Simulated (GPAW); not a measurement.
# What local fields do to InS

InS in the orthorhombic space group Pnnm, with a = 4.443 Å, b = 10.642 Å and c = 3.940 Å. The run used LDA in GPAW, with local fields in the random-phase approximation (RPA), on a mesh of 8 × 4 × 8 k-points, with Lorentzian lines of 0.20 eV full width, widened afterwards by a Gaussian of 0.48 eV to dampen the ripples of the k-mesh. The field points along the crystal's 10.64 Å period.

An outer field makes the electrons answer unevenly within the cell, and that unevenness acts back on them. Leaving it out gives the dashed curve.

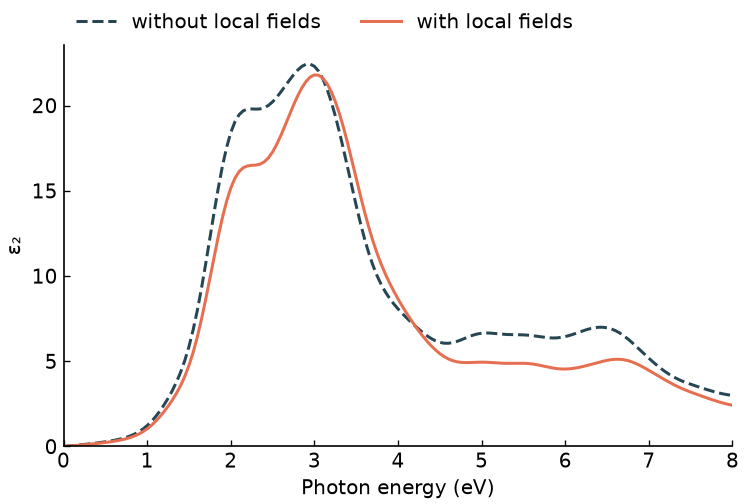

Local fields take the electrons' dielectric constant ε∞ from 15.71 to 14.15, a change of −10.0 %. Over the range shown they shrink the area under ε₂ by 11 %. The tallest peak of ε₂ stays near 3.0 eV while its height goes from 22.4 to 21.8.

Small bumps, above all near the onset, can be left over from the k-mesh. The smallest gap of all, 0.58 eV on the mesh, is indirect; the weak absorption that sets in there needs phonons and is missing here. LDA as a rule gives too small gaps, so direct absorption probably starts at a higher energy in the real crystal. Spin–orbit coupling, sizeable for In, isn't included.

Values given without a source come from calculations.

Wall times in the study that this comes from, which may hold more runs than are used here (GPAW, LDA, InS, 8 atoms, cutoff 450 eV), all on 1 thread of Arm Neoverse V1, shared host:

| run | k-mesh | local-field cutoff | wall time |
| --- | --- | --- | --- |
| SCF | 5×2×6 | – | 86 s |
| states at fixed density | 8×4×8 | – | 34 min |
| dielectric function | 8×4×8 | 100 eV | 6.8 min |

Each time is that of one step. Some steps read the files of earlier runs, which need not all be listed here.
